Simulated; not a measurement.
**Cost against accuracy in the optics of LiF (Griceite)**

How far do the settings move the optical read-outs of LiF (Griceite)?

Program: an electronic-structure code. Level of theory: DFT, PBE, plane-wave PAW, default files, scalar-relativistic, independent-particle optical response without local fields. Results are calculated unless marked as measured.

In doubt: masses and optical values from hybrid runs of this build are listed as unsure, which bears on optical spectra.

## 1. Set-up

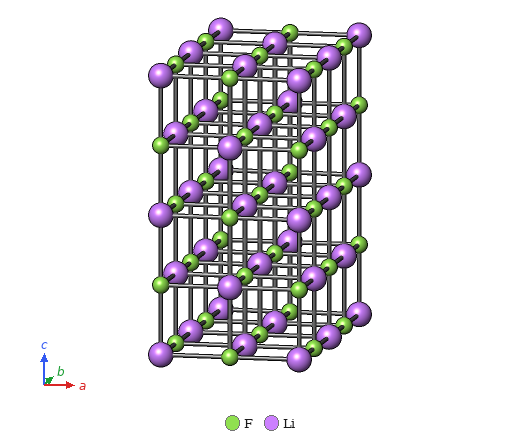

The cell as given, slightly off an axis (fluorine green, lithium purple). 1×2×2 cells are drawn. This picture shows the conventional cell, with its axes. Some periodic images of atoms are drawn too.

## 2. Spectrum

The spectrum is a sum over vertical transitions between filled and empty bands at the fixed density, so many empty bands are needed.

The input, input.yaml:

```yaml
crystal:
  lattice:
    - [0.0, 2.014, 2.014]
    - [2.014, 0.0, 2.014]
    - [2.014, 2.014, 0.0]
  atoms:
    - { symbol: F, position: [0.5, 0.5, 0.5] }
    - { symbol: Li, position: [0.0, 0.0, 0.0] }
kpoints:
  mp_grid: { grid: [10, 10, 10] }
scf:
  occupations: { method: fixed }
hamiltonian:
  xc: pbe
  pseudopotentials: { kind: paw }
output:
  optics:
    e_range: [0, 20]
    de: 0.05
    sigma: 0.15
    nscf_kmesh: { grid: [12, 12, 12] }
    bands: { spectra_wanted_up_to: 20 }
```

Command:

```sh
> dft run input.yaml --threads 4 --pin off --max-ram 8192MiB --backend cpu --events-out ev --progress --plain --runs-dir out
```

Numbers of over 12 decimals in the logs are rounded to 6 here.

What it wrote:

```text
[...]
Crystal: 2 atoms, lattice volume = 16.338 Å³
Basis set: ecut = 420 eV, 331 PW (Γ)
Bands: 9, of which v1, the nominal top of the filled ones, is band 5 counted from 1 (4 counted from 0)
[...]
Space group: Fm-3m (ITA 225), of the structure as read, at distance tolerance 2.5e-5 Å
k-points: 47 of 1000
[...]
preconditioner: auto → none  [insulator: Δε(μ)=9.078 eV  Ē_g=22.682 eV  n_scr=0 (ndim 8)  ℏωp=26.0 eV  f_vac=0.000  ε∞_Penn≈2.3]
[...]
SCF 1 converged in 10 iterations: F = -1016.167579 eV  dr2 = 7.16e-14
[...]
SCF converged after 10 iterations
Free energy (F): -1016.167579 eV
[...]
Fermi energy:    0.997888 eV
[...]
(head of the table of spectra)
# eps_inf(xx yy zz) = 2.086224 2.086224 2.086224
# eps_inf_bands = all
# eps_inf_summed_bands(xx yy zz) = 2.011128 2.011128 2.011128
# eps_inf_completed(xx yy zz) = 2.086224 2.086224 2.086224
# k_sum = mesh_cells
# eps2_relative_error = 0.0019
# eps_inf_relative_error = 0.0046
# f_sum_n_eff(xx yy zz) = 4.909865 4.909865 4.909865 of n_electrons = 10.000000
# f_sum_n_eff_momentum_only(xx yy zz) = 3.795573 3.795573 3.795573
# n_bands = 14
# n_bands_set_by = photon_energy
# valid_up_to_ev = 31.027104
# evaluated_top_ev = 83.800000
# all_electron_strengths = true
# band_completion = completed
# lanczos_steps = 6
# wanted_up_to_ev = 20.000000
# change_inside_cells = 0.0002 (estimated)
```

It took 1.3 s on 4 threads of Intel Xeon 6975P-C (Granite Rapids), shared host; peak memory 0.54 GiB; 3.9 s of CPU time.

Numbers from this step:

* electronic dielectric constant ε∞, mean over x, y and z (by symmetry where fewer were run): 2.086
* absorption onset, first axis (α over 10⁴ cm⁻¹, or the direct gap if that lies higher): 9.089 eV
* main peak of Im epsilon, first axis: 19.48 eV
* least direct gap on the mesh: 9.089 eV
* bands summed: 14
* spectra valid up to: 31.03 eV
* program's estimate of the k-sum error in Im epsilon: 0.19 %
* electrons in the f-sum: 4.910

The Im ε, any direction has structure finer than the step of the table below, so its rows give means over 2 eV, whole bins alone (the curve runs from 0 to 20 eV). Peaks (eV: height): 11.2: 2.84, 17.1: 3.48, 19.5: 4.24.

Im ε, any direction against photon energy; means over each step:

| photon energy (eV) | Im ε, any direction |
| --- | --- |
| 6 | 0 |
| 8 | 0.00100 |
| 10 | 0.872 |
| 12 | 2.17 |
| 14 | 1.02 |
| 16 | 0.930 |
| 18 | 1.47 |

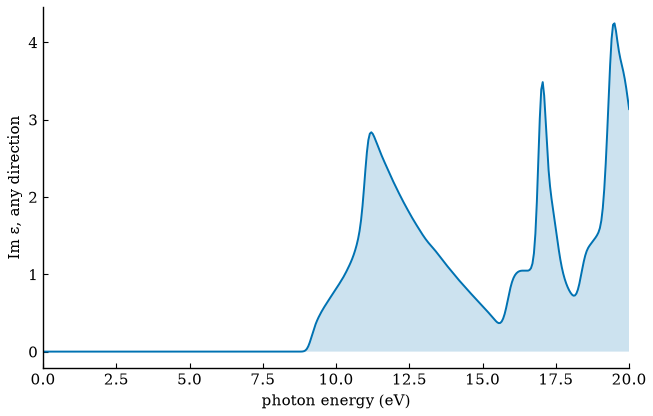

Im ε, any direction, plotted against photon energy.

## 3. Base functional on a coarse mesh, 10×10×10

A hybrid is affordable only on a coarse mesh and without interpolation, so the base functional is run as a yardstick in that way too.

input.yaml, the sections that differ from step 2:

```yaml
kpoints:
  mp_grid: { grid: [7, 7, 7] }
scf:
  occupations: { method: fixed }
  n_extra_bands: 12
output:
  optics:
    e_range: [0, 12]
    de: 0.05
    sigma: 0.2
    nscf_kmesh: { grid: [10, 10, 10] }
    kdotp_interpolation: "off"
    bands: scf
# crystal, hamiltonian: as in step 2
```

What it wrote:

```text
[...]
Crystal: 2 atoms, lattice volume = 16.338 Å³
Basis set: ecut = 420 eV, 331 PW (Γ)
Bands: 17, of which v1, the nominal top of the filled ones, is band 5 counted from 1 (4 counted from 0)
[...]
k-points: 20 of 343
[...]
SCF 1 converged in 10 iterations: F = -1016.167765 eV  dr2 = 5.19e-16
[...]
SCF converged after 10 iterations
Free energy (F): -1016.167765 eV
[...]
Fermi energy:    0.997966 eV
[...]
(head of the table of spectra)
# eps_inf(xx yy zz) = 2.037934 2.037934 2.037934
# eps_inf_bands = summed_by_request
# eps_inf_summed_bands(xx yy zz) = 2.037934 2.037934 2.037934
# k_sum = mesh_points (output.optics.kdotp_interpolation: off)
# eps_inf_relative_error = 0.0066
# f_sum_n_eff(xx yy zz) = 5.587516 5.587516 5.587516 of n_electrons = 10.000000
# f_sum_n_eff_momentum_only(xx yy zz) = 4.155066 4.155066 4.155066
# n_bands = 17
# valid_up_to_ev = 42.286017
# evaluated_top_ev = 91.200000
# all_electron_strengths = true
```

Run time: 0.6 s. Hardware: 4 threads; peak memory 0.34 GiB; 1.5 s of CPU time.

This step gave:

| Item | Value |
| --- | --- |
| electronic dielectric constant ε∞, mean over x, y and z (by symmetry where fewer were run) | 2.038 |
| bands summed | 17 |
| spectra valid up to | 42.29 eV |
| electrons in the f-sum | 5.588 |

The sum runs over mesh points 0.27 Å⁻¹ apart with no interpolation, so peaks are partly noise of the mesh and static values carry its error.

The runs together. Table of Im ε by photon energy; read off at these points:

| photon energy (eV) | base run | base functional on a coarse mesh, 10×10×10 |
| --- | --- | --- |
| 8.0 | 0 | 0 |
| 9.0 | 0.0351 | 0.0647 |
| 10.0 | 0.813 | 0.744 |
| 11.0 | 2.36 | 2.81 |
| 11.2 | 2.84 | 2.09 |
| 11.6 | 2.49 | 3.29 |
| 12.0 | 2.16 | 1.35 |
| 13.0 | 1.48 | - |
| 14.0 | 1.01 | - |
| 15.0 | 0.587 | - |
| 16.0 | 0.898 | - |
| 17.0 | 3.39 | - |
| 18.0 | 0.761 | - |
| 19.0 | 1.60 | - |
| 19.5 | 4.24 | - |
| 20.0 | 3.14 | - |

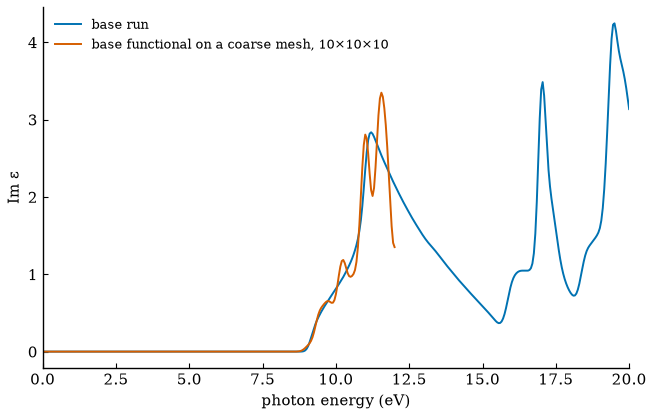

Im ε, plotted against photon energy.

ε∞ goes from 2.09 to 2.04 and the least direct gap stays at 9.09 eV, in 45 % of the base run's time. The lines are 0.2 eV wide here and 0.15 eV there, which moves peaks by itself. This run lacks the estimate for the higher bands; the summed bands alone gave 2.01 in the other.

## 4. Hybrid HSE06

A hybrid functional mixes in exact exchange, which opens the gap towards quasiparticle values at a higher cost.

This step: DFT, HSE06, plane-wave PAW, default files, scalar-relativistic, independent-particle optical response without local fields.

Changes to input.yaml since step 3:

```diff
@@ -14,3 +14,3 @@
 hamiltonian:
-  xc: pbe
+  xc: hse06
   pseudopotentials: { kind: paw }
@@ -22,3 +22,2 @@
     nscf_kmesh: { grid: [10, 10, 10] }
-    kdotp_interpolation: "off"
     bands: scf
```

What it wrote:

```text
[...]
Crystal: 2 atoms, lattice volume = 16.338 Å³
Basis set: ecut = 420 eV, 331 PW (Γ)
Bands: 17, of which v1, the nominal top of the filled ones, is band 5 counted from 1 (4 counted from 0)
[...]
k-points: 20 of 343
[...]
SCF 3 converged in 6 iterations: F = -1016.118275 eV  dr2 = 1.83e-13
[...]
SCF 4 converged in 2 iterations: F = -1016.118276 eV  dr2 = 1.14e-12
[...]
Free energy (F): -1016.118276 eV
[...]
Fermi energy:    -0.722317 eV
[...]
(head of the table of spectra)
# eps_inf(xx yy zz) = 1.845733 1.845733 1.845733
# eps_inf_bands = summed_by_request
# eps_inf_summed_bands(xx yy zz) = 1.845733 1.845733 1.845733
# k_sum = mesh_points (a hybrid's exchange is known at the k-points alone)
# f_sum_n_eff(xx yy zz) = 6.038809 6.038809 6.038809 of n_electrons = 10.000000
# f_sum_n_eff_momentum_only(xx yy zz) = 3.709273 3.709273 3.709273
# n_bands = 17
# valid_up_to_ev = 32.301435
# evaluated_top_ev = 96.100000
# all_electron_strengths = true
```

Wall time 2.1 min (4 threads); peak memory 0.76 GiB; 8 min of CPU time.

Read-outs, printed or worked out from the files:

```
electronic dielectric constant ε∞, mean over x, y and z (by symmetry where fewer were run) : 1.846
least direct gap on the mesh                                                               : 11.40 eV
spectra valid up to                                                                        : 32.30 eV
electrons in the f-sum                                                                     : 6.039
```

The sum runs over mesh points 0.27 Å⁻¹ apart with no interpolation, so peaks are partly noise of the mesh and static values carry its error.

The Im ε has structure finer than the step of the table below, so its rows give means over 0.5 eV, whole bins alone (the curve runs from 0 to 12 eV). Peaks (eV: height): yardstick 11.00: 2.81, 11.55: 3.35.

The runs together. The Im ε by photon energy; means over each step:

| photon energy (eV) | yardstick | hybrid HSE06 |
| --- | --- | --- |
| 8.0 | 0 | 0 |
| 8.5 | 4.5e-4 | 0 |
| 9.0 | 0.0808 | 0 |
| 9.5 | 0.527 | 0 |
| 10.0 | 0.835 | 0 |
| 10.5 | 1.06 | 0 |
| 11.0 | 2.29 | 0.00654 |
| 11.5 | 2.86 | 0.179 |

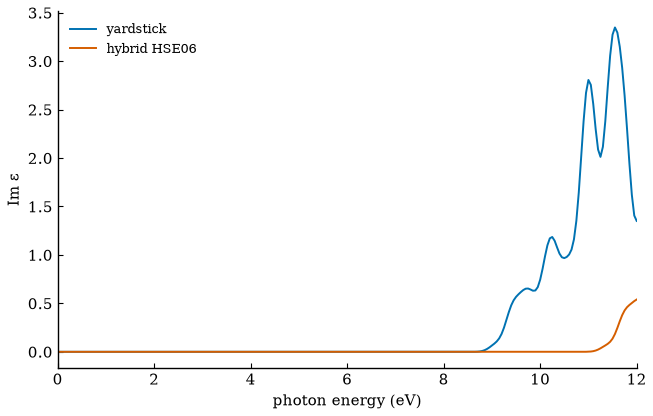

Im ε against photon energy.

Against “base functional on a coarse mesh, 10×10×10”: ε∞ goes from 2.04 to 1.85 and the least direct gap goes from 9.09 to 11.4 eV, at 214 times that run's time.

## 5. Functional LDA

The cell stays as it is, so only the potential changes with the functional.

This step: DFT, LDA, plane-wave PAW, default files, scalar-relativistic, independent-particle optical response without local fields.

The input, input.yaml:

```yaml
crystal:
  lattice:
    - [0.0, 2.014, 2.014]
    - [2.014, 0.0, 2.014]
    - [2.014, 2.014, 0.0]
  atoms:
    - { symbol: F, position: [0.5, 0.5, 0.5] }
    - { symbol: Li, position: [0.0, 0.0, 0.0] }
kpoints:
  mp_grid: { grid: [10, 10, 10] }
scf:
  occupations: { method: fixed }
hamiltonian:
  xc: lda
  pseudopotentials: { kind: paw }
output:
  optics:
    e_range: [0, 20]
    de: 0.05
    sigma: 0.15
    nscf_kmesh: { grid: [12, 12, 12] }
    bands: { spectra_wanted_up_to: 20 }
```

What it wrote:

```text
[...]
Crystal: 2 atoms, lattice volume = 16.338 Å³
Basis set: ecut = 420 eV, 331 PW (Γ)
Bands: 9, of which v1, the nominal top of the filled ones, is band 5 counted from 1 (4 counted from 0)
[...]
k-points: 47 of 1000
[...]
SCF 1 converged in 7 iterations: F = -998.666306 eV  dr2 = 1.73e-12
[...]
SCF converged after 7 iterations
Free energy (F): -998.666306 eV
[...]
Fermi energy:    0.580855 eV
[...]
(head of the table of spectra)
# eps_inf(xx yy zz) = 2.145394 2.145394 2.145394
# eps_inf_bands = all
# eps_inf_summed_bands(xx yy zz) = 2.069858 2.069858 2.069858
# eps_inf_completed(xx yy zz) = 2.145394 2.145394 2.145394
# k_sum = mesh_cells
# eps2_relative_error = 0.0017
# eps_inf_relative_error = 0.0046
# f_sum_n_eff(xx yy zz) = 4.931412 4.931412 4.931412 of n_electrons = 10.000000
# f_sum_n_eff_momentum_only(xx yy zz) = 3.836151 3.836151 3.836151
# n_bands = 14
# n_bands_set_by = photon_energy
# valid_up_to_ev = 30.684391
# evaluated_top_ev = 82.350000
# all_electron_strengths = true
# band_completion = completed
# lanczos_steps = 6
# wanted_up_to_ev = 20.000000
# change_inside_cells = 0.0002 (estimated)
```

It took 1.3 s on 4 threads; peak memory 0.55 GiB; 3.8 s of CPU time.

Numbers from this step:

| Quantity | Value |
| --- | --- |
| electronic dielectric constant ε∞, mean over x, y and z (by symmetry where fewer were run) | 2.145 |
| absorption onset, first axis (α over 10⁴ cm⁻¹, or the direct gap if that lies higher) | 8.843 eV |
| main peak of Im epsilon, first axis | 19.05 eV |
| least direct gap on the mesh | 8.843 eV |
| bands summed | 14 |
| spectra valid up to | 30.68 eV |
| program's estimate of the k-sum error in Im epsilon | 0.17 % |
| electrons in the f-sum | 4.931 |

The Im ε has structure finer than the step of the table below, so its rows give means over 1 eV, whole bins alone (the curve runs from 0 to 20 eV). Peaks (eV: height): base run 11.2: 2.84, 17.1: 3.48, 19.5: 4.24; functional LDA 10.8: 3.05, 16.6: 3.70, 19.1: 4.44.

The runs together. The Im ε by photon energy; means over each step:

| photon energy (eV) | base run | functional LDA |
| --- | --- | --- |
| 8 | 0 | 0 |
| 9 | 0.145 | 0.310 |
| 10 | 0.820 | 1.12 |
| 11 | 2.13 | 2.69 |
| 12 | 2.17 | 2.00 |
| 13 | 1.50 | 1.38 |
| 14 | 1.01 | 0.888 |
| 15 | 0.586 | 0.523 |
| 16 | 0.782 | 1.15 |
| 17 | 2.08 | 2.13 |
| 18 | 0.975 | 1.06 |
| 19 | 2.17 | 3.30 |

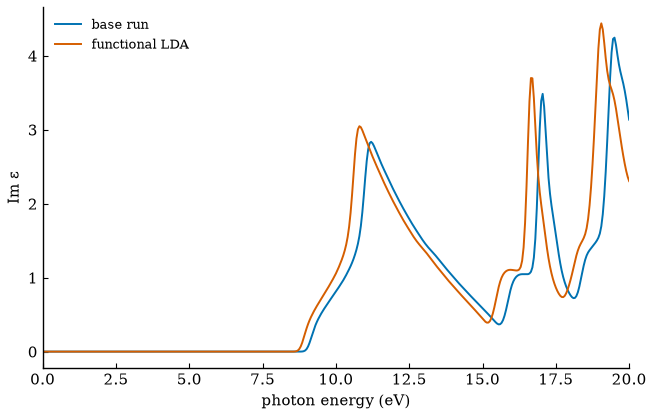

Im ε against photon energy.

ε∞ goes from 2.09 to 2.15, the least direct gap goes from 9.09 to 8.84 eV and the onset goes from 9.09 to 8.84 eV, at about the same cost.

(Continued in part 2 of 2.)

[Logs are printed without paths, hosts, clocks, repeated set-up lines and the standing remarks that a program may print on its own settings, such as how far it seeks lower states.]

[Hosts, paths, dates, database ids (printed as entryN), source tags and the programs' standing remarks are cut or masked in the printed files.]
